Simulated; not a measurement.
# Simulated XPS, UPS and emission spectra of PtAs2, part 3 of 3

What would valence photoemission of PtAs2 look like, and what sets its shape?

DFT, PBEsol, plane-wave PAW, default files, scalar-relativistic (the session's first sound run).

So far. Step 3 (With spin–orbit coupling): One result that differs is the least direct gap on the path, 0.973 eV against 1.02 eV. Step 4 (With LDA): The two runs differ clearly in the gap on the path: 0.207 eV against 0.258 eV.

## (5) Other settings: scf.convergence.dr2_threshold = 1e-08

This step: DFT, PBEsol, plane-wave PAW, default files, scalar-relativistic; changed: scf.convergence.dr2_threshold = 1e-08.

Some settings are changed to see whether the read-outs move.

Input file input.yaml:

```yaml
crystal:
  lattice:
    - [5.9665, 0.0, 0.0]
    - [0.0, 5.9665, 0.0]
    - [0.0, 0.0, 5.9665]
  atoms:
    - { symbol: Pt, position: [0.0, 0.5, 0.5] }
    - { symbol: Pt, position: [0.5, 0.5, 0.0] }
    - { symbol: Pt, position: [0.5, 0.0, 0.5] }
    - { symbol: Pt, position: [0.0, 0.0, 0.0] }
    - { symbol: As, position: [0.383, 0.117, 0.883] }
    - { symbol: As, position: [0.117, 0.883, 0.383] }
    - { symbol: As, position: [0.883, 0.383, 0.117] }
    - { symbol: As, position: [0.617, 0.617, 0.617] }
    - { symbol: As, position: [0.617, 0.883, 0.117] }
    - { symbol: As, position: [0.883, 0.117, 0.617] }
    - { symbol: As, position: [0.117, 0.617, 0.883] }
    - { symbol: As, position: [0.383, 0.383, 0.383] }
kpoints:
  mp_grid: { grid: [6, 6, 6] }
scf:
  occupations: { method: fermi_dirac, width: 0.05 }
  n_extra_bands: 28
  convergence: { dr2_threshold: 1.0e-08 }
hamiltonian:
  xc: pbesol
  pseudopotentials: { kind: paw }
output:
  forces: true
  stress: true
  dos:
    projected: true
    de: 0.05
    e_range: [-36, 12]
    nscf_kmesh: { grid: [10, 10, 10] }
```

Run with:

```
$ dft run input.yaml --threads 4 --pin off --max-ram 8192MiB --backend cpu --events-out ev --progress --plain --runs-dir out
```

Numbers of over 12 decimals in the logs are rounded to 6 here.

What it wrote:

```text
Warning: output.stress: scf.convergence.dr2_threshold = 1e-8 eV is looser than the 1.2e-9 eV advised for a printed stress (1e-10 eV for each atom of the cell: 12). What an SCF threshold leaves in a stress goes as its square root, and in the free energy as the threshold itself, and one threshold admits the most on a small cell: [figures from the program's tests cut] Set scf.convergence.dr2_threshold to 1.2e-9 eV or tighter. The threshold is an SCF's pass mark: one that does not reach it within its budget of iterations ends unconverged, or closes short of it on a stop that the run arms, and scf.convergence.dr2_threshold's page says what that costs each kind of run
[...]
Crystal: 12 atoms, lattice volume = 212.402 Å³
Basis set: ecut = 420 eV, 4139 PW (Γ), exchange–correlation on 80×80×80 points (8 copies of the dense FFT grid, shifted against one another)
Bands: 124, of which v1, the nominal top of the filled ones, is band 96 counted from 1 (95 counted from 0)
Symmetry: 24 space group operations
[...]
k-points: 24 of 216
[...]
SCF iter   1: F=—  HF=-88046.075991 eV  |F-HF|=—  |Δ(HF+E_count)|=         —  Δρ=6.13e-3  dr2=1.11e-1  ethr=1.77e-3  ⟨swp⟩=5.7  Hψ=10507  notcnv=0  defer=63
[...]
SCF iter   8: F=-88046.055276 eV  HF=-88046.055276 eV  |F-HF|=2.91e-11  |Δ(HF+E_count)|=   1.38e-9  Δρ=3.70e-7  dr2=2.83e-10  ethr=5.21e-12  ⟨swp⟩=8.3  Hψ=12325  notcnv=0
SCF 1 converged in 8 iterations: F = -88046.055276 eV  dr2 = 2.83e-10
[...]
SCF converged after 8 iterations
Free energy (F): -88046.055276 eV
[...]
Internal energy: -88046.053998 eV  (E = F + TS)
E sigma→0 (E₀):  -88046.054637 eV
Entropy (-TS):   -0.001279 eV (-0.107 meV/atom)
Fermi energy:    15.342691 eV
[...]
--- Forces (eV/Å), atoms counted from 1 ---
  atom   1  Pt     0.00000000    -0.00000000     0.00000000
  atom   2  Pt     0.00000000    -0.00000000     0.00000000
  atom   3  Pt     0.00000000    -0.00000000     0.00000000
  atom   4  Pt     0.00000000    -0.00000000     0.00000000
  atom   5  As     0.00496712    -0.00496712     0.00496712
  atom   6  As    -0.00496712     0.00496712     0.00496712
  atom   7  As     0.00496712     0.00496712    -0.00496712
  atom   8  As    -0.00496712    -0.00496712    -0.00496712
  atom   9  As    -0.00496712     0.00496712    -0.00496712
  atom  10  As     0.00496712    -0.00496712    -0.00496712
  atom  11  As    -0.00496712    -0.00496712     0.00496712
  atom  12  As     0.00496712     0.00496712     0.00496712
  max |Σ_I F_I| component: 6.07e-18 eV/Å
--- Stress (GPa, compression-positive) ---
        1.123810      -0.000000       0.000000
       -0.000000       1.123810       0.000000
        0.000000       0.000000       1.123810
  P = ⅓ Tr σ = 1.1238 GPa (11.238 kbar)
--- Band table (eV; the first three rows and the last of 24) ---
  k-point 0: bands = [... 92 lower, 12.6937, 14.1760, 14.1760, 14.1760, 15.8455, 15.8455, 15.8455, 16.7139, ... 24 higher]
  k-point 1: bands = [... 92 lower, 13.0976, 14.0829, 14.1767, 14.7228, 15.8771, 15.9018, 15.9196, 16.9222, ... 24 higher]
  k-point 2: bands = [... 92 lower, 13.7702, 13.8751, 14.2647, 14.8620, 16.1745, 16.2134, 16.2403, 17.3647, ... 24 higher]
  k-point 23: bands = [... 92 lower, 14.4158, 14.4158, 14.4158, 14.4158, 15.4623, 15.4623, 15.4623, 15.4623, ... 24 higher]
```

It took 11 s on 4 threads of AMD EPYC 9B45 (Zen 5), shared host; peak memory 1.5 GiB; 43 s of CPU time.

Numbers from this step:

```yaml
free_energy: -88046.0553 eV
energy_at_zero_smearing: -88046.0546 eV
smearing_term_ts: 0.001279 eV
fermi_energy: 15.34 eV
pressure: 1.124 GPa
gap_on_the_k_mesh: 0.2987 eV
share_of_occupied_states_in_no_projected_shell: 0.0057 of the occupied states in the window
```

The DOS has structure finer than the step of the table below, so its rows give means over 2.5 eV, whole bins alone (the curve runs from -35.8 to 9.01 eV). Peaks (eV: height): total -35.69: 560; Pt 5d -5.79: 9.83, -4.09: 12.1, -3.49: 29.0, -2.09: 5.39; As 4p -6.49: 8.98, -5.79: 7.98, -0.89: 8.03, 3.91: 9.19; As 4s -12.19: 9.88, -10.09: 9.38; Pt 6s -10.49: 0.751, -6.49: 1.48, -5.79: 0.739, 6.11: 3.01.

* holds the states left over by the projection beside any projected weight of its own. DOS against E, zero at the valence-band maximum; means over each step; values in states/eV/cell:

```
E (eV)  total   Pt 5d   As 4p   As 4s   Pt 6s   Pt 6p*    As 3d
 -17.5      0       0       0       0       0        0        0
 -15.0  0.209  4.8e-4  0.0123   0.132  0.0629   1.6e-4        0
 -12.5   2.99   0.173   0.342    2.22   0.241  0.00704        0
 -10.0   3.20   0.382   0.337    2.27   0.193   0.0193        0
  -7.5   1.89   0.589    1.07  0.0610   0.165   0.0105        0
  -5.0   10.9    6.59    3.60   0.301   0.365   0.0820  0.00401
  -2.5   10.2    6.02    3.42   0.380   0.191    0.187  0.00300
   0.0   3.65   0.662    2.52   0.262  0.0397    0.166   6.8e-4
   2.5   5.12    1.05    3.26   0.391   0.106    0.317  0.00116
   5.0   5.36   0.339    3.12   0.218   0.770    0.912  0.00141
   7.5   5.68  0.0548   0.646  0.0647   0.518     4.39        0
```

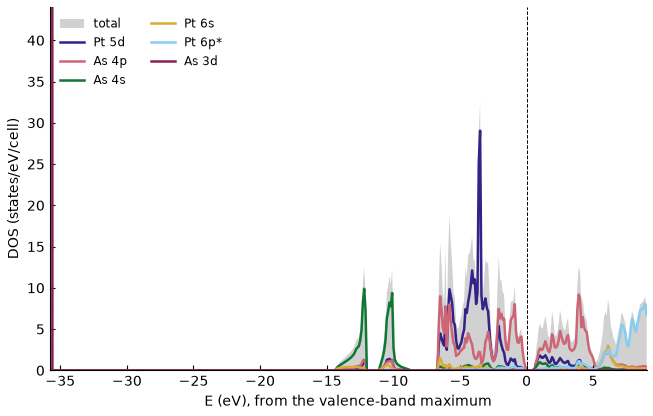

DOS against E. The peaks of deep states run off the scale.

Maxima picked by a test of local sharpness, so broad peaks and shoulders can be missing; peaks within 0.45 eV of a curve's cut are left out. Valence peaks, by row:

```
photon energy (eV)  binding energy (eV)  height (% of the maximum within 13 eV)  main shell  its share (%)
              21.2                10.31                                    6.27       Pt 5d          73.83
              21.2                5.711                                   51.26       Pt 5d          77.04
              21.2                3.511                                     100       Pt 5d          94.93
              21.2                2.061                                   38.51       Pt 5d          64.14
              21.2               0.9615                                    23.8       As 4p          64.83
                60                12.26                                   4.434       Pt 5d          54.35
                60                10.31                                   7.399       Pt 5d          66.56
                60                5.711                                   42.42       Pt 5d          97.42
                60                3.511                                     100       Pt 5d          99.32
                60                2.061                                    27.2       Pt 5d          95.05
                60                1.161                                   10.57       Pt 5d          88.31
               100                12.26                                   12.13       As 4s          67.24
               100                10.26                                   16.42       As 4s          61.16
               100                5.711                                   45.53       Pt 5d          88.14
               100                3.511                                     100       Pt 5d          96.46
               100                2.061                                    31.4       Pt 5d          79.95
               100                1.111                                   14.96       Pt 5d          60.07
              1487                12.26                                   12.73       As 4s          71.96
              1487                10.26                                   17.47       As 4s          64.55
              1487                5.711                                   47.97       Pt 5d          82.66
              1487                3.511                                     100       Pt 5d          95.31
              1487                2.061                                   34.63       Pt 5d          71.63
              1487                1.011                                   18.71       As 4p          49.49
              8048                12.26                                   21.14       As 4s          83.96
              8048                10.26                                   28.04       As 4s          77.93
              8048                5.711                                   46.32       Pt 5d          85.09
              8048                3.511                                     100       Pt 5d          94.72
              8048                2.061                                   32.67       Pt 5d          75.47
              8048                1.011                                   16.14       Pt 5d          52.18
```

Spectra as before, but with a recipe of its own (widths, and in some runs the light), which changes peak heights and what is resolved: Gaussian 0.15 eV, Lorentzian 0.1 eV plus 0.05 times the binding energy, unpolarised light, analyser at 60°, Fermi edge at 300 K; some photon energies differ too.

Side by side:

```
              quantity  this run  base run  difference
gap on the k-mesh (eV)   0.29867   0.29866      6.5e-6
```

The gap on the k-mesh moves by 0.00 eV at most against the base run, and the converged energy is the same to the last digits.

## (6) Summary of results

```
least gap on the mesh and the path                           : 0.26 eV
strongest listed peak within 13 eV of the zero, at 1486.7 eV : 3.6 eV binding, mostly Pt 5d
strongest listed peak within 13 eV of the zero, at 21.2 eV   : 3.6 eV binding, mostly Pt 5d
Pt 5d centre of the filled part                              : -4.31 eV (8.8 states an atom)
PBEsol (20 s on 4 threads)                                   : gap 0.26 eV, highest Al Kα peak within 13 eV at 3.6 eV (Pt 5d)
spin–orbit (6.5 min on 4 threads)                            : gap 0.28 eV, highest Al Kα peak within 13 eV at 3.8 eV (Pt 5d)
LDA (20 s on 4 threads)                                      : gap 0.21 eV, highest Al Kα peak within 13 eV at 3.5 eV (Pt 5d)
other settings (11 s on 4 threads)                           : gap 0.30 eV, highest Al Kα peak within 13 eV at 3.5 eV (Pt 5d)
```

What this shows: PtAs2 is an insulator or semiconductor at the base level (gap 0.26 eV), and its valence spectrum changes with photon energy as the shells' cross sections do. At 21.2 eV the valence spectrum has its highest listed peaks within 10.8 eV at 1.0 eV (As 4p), 2.0 eV (As 4p), 3.6 eV (Pt 5d) and 5.8 eV (Pt 5d). At 1486.7 eV the valence spectrum has its highest listed peaks within 13 eV at 2.1 eV (Pt 5d), 3.6 eV (Pt 5d) and 5.7 eV (Pt 5d). The shell named is the one with most of the intensity, cross sections included, not always the one with most states there. In the main run, from 1486.7 eV towards hard X-rays the As 4s share grows by 20 points, as its cross section falls more slowly with photon energy than those of the shells it gains on. With spin-orbit coupling on, the gap on the path stays within 0.02 eV. With LDA, the gap on the path moves from 0.26 to 0.21 eV. At 21.2 eV the area is led by Pt 5d (57 %), at 9251.7 eV by Pt 5d (58 %). These are Kohn–Sham levels; self-energy shifts and satellites are missing. Semilocal functionals underbind filled localised shells, so the As 3d peak should lie deeper in a measurement, and spin–orbit coupling splits d and f lines of heavy atoms. Each run has its own recipe for the spectra (widths, photon energies, in some runs the light), so peak heights and places can differ between runs for that reason too. Semilocal Kohn–Sham gaps are too small as a rule.

[Logs are printed without paths, hosts, clocks, repeated set-up lines and the standing remarks that a program may print on its own settings, such as how far it seeks lower states.]

[Hosts, paths, dates, database ids (printed as entryN), source tags and the programs' standing remarks are cut or masked in the printed files.]

[Maps of the electrostatic potential energy from the program leave out the sawtooth potential of an applied field or a dipole correction, so their vacuum need not be flat; work functions include it.]

[Peak lists hold at most the 14 tallest peaks of each spectrum; further lines can be left out.]
